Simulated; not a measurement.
# Optical absorption of MgO by PBE, LDA and PBEsol

Periclase (MgO), cubic, space group Fm3̄m (No. 225), with a = 4.217 Å. The same cell was run with PBE, LDA and PBEsol on 12 × 12 × 12 k-points, for independent particles. The plot shows ε₂.

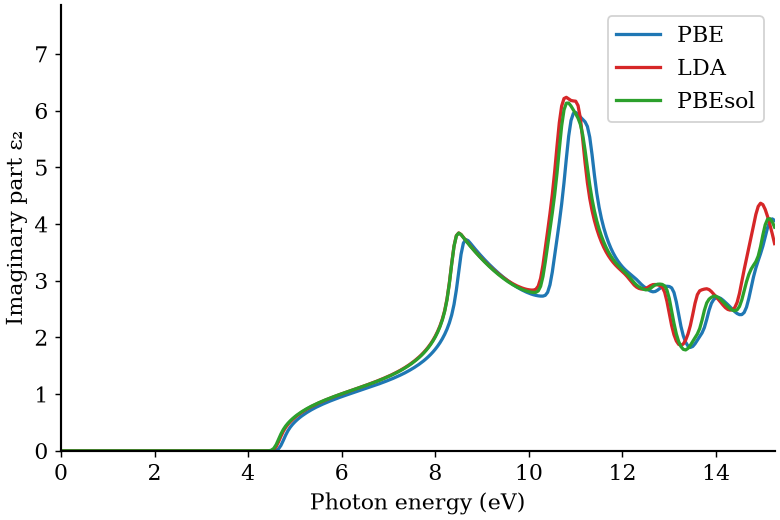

| functional | smallest vertical gap (eV) | ε∞ | one peak of ε₂ (eV) |
| --- | --- | --- | --- |
| PBE | 4.71 | 3.26 | 11.0 |
| LDA | 4.62 | 3.34 | 10.8 |
| PBEsol | 4.60 | 3.33 | 10.8 |

PBE opens the widest vertical gap, 4.71 eV, 0.11 eV more than PBEsol, and has the lowest ε∞. Small bumps can be left over from the k-mesh. The attraction between electron and hole is left out; with a gap this wide it binds excitons that shape the first part of a measured spectrum. Local fields are left out. All of these functionals as a rule give too small a gap.

Unless a measurement is named, the values are calculated.

Wall times of the underlying runs (SCF and optical response, MgO, 2 atoms, k-mesh 9×9×9, cutoff 420 eV, dense mesh 12×12×12), all on 4 threads of Arm Neoverse V1, shared host:

| level | wall time |
| --- | --- |
| PBE | 4 s |
| LDA | 3.9 s |
| PBEsol | 3.9 s |
